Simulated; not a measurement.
# Band structure of WS₂

A single layer of WS₂ with a hexagonal cell, 3.1 Å from its lowest to its highest nuclei; a = 3.180 Å in the plane. These bands were computed with LDA and spin–orbit coupling (a plane-wave cutoff of 420 eV and 12 × 12 × 1 k-points). Dots are the computed points. Zero is the top of the valence band.

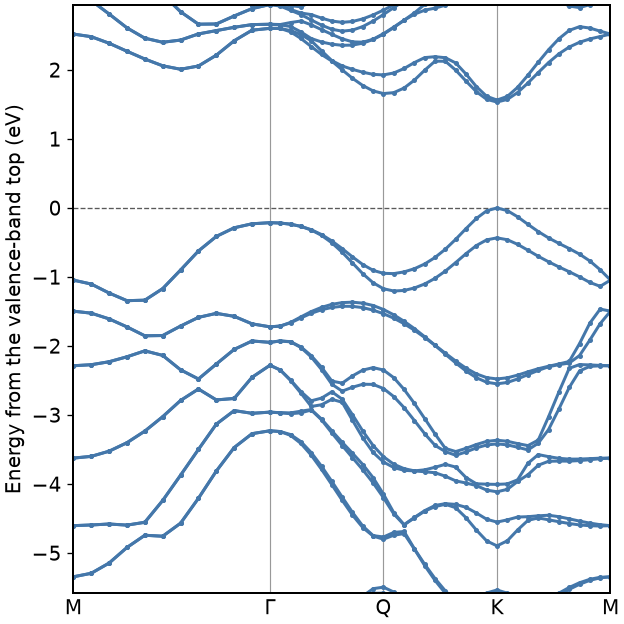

Both band edges lie at K on this path. The gap is 1.53 eV and direct on this path, to within 0.01 eV. Gaps from LDA tend to fall short of measured ones, often by a third or more.

| point | highest filled (eV) | lowest empty (eV) | difference (eV) |
| --- | --- | --- | --- |
| M | −1.04 | 2.52 | 3.56 |
| Γ | −0.21 | 2.60 | 2.82 |
| Q | −0.95 | 1.66 | 2.60 |
| K | 0.00 | 1.53 | 1.53 |

Measured cost: 46 s on 4 threads of Arm Neoverse N1, shared host (SCF, fields at the nuclei and bands, LDA, spin-orbit, WS2, 3 atoms, k-mesh 12×12×1, cutoff 420 eV).
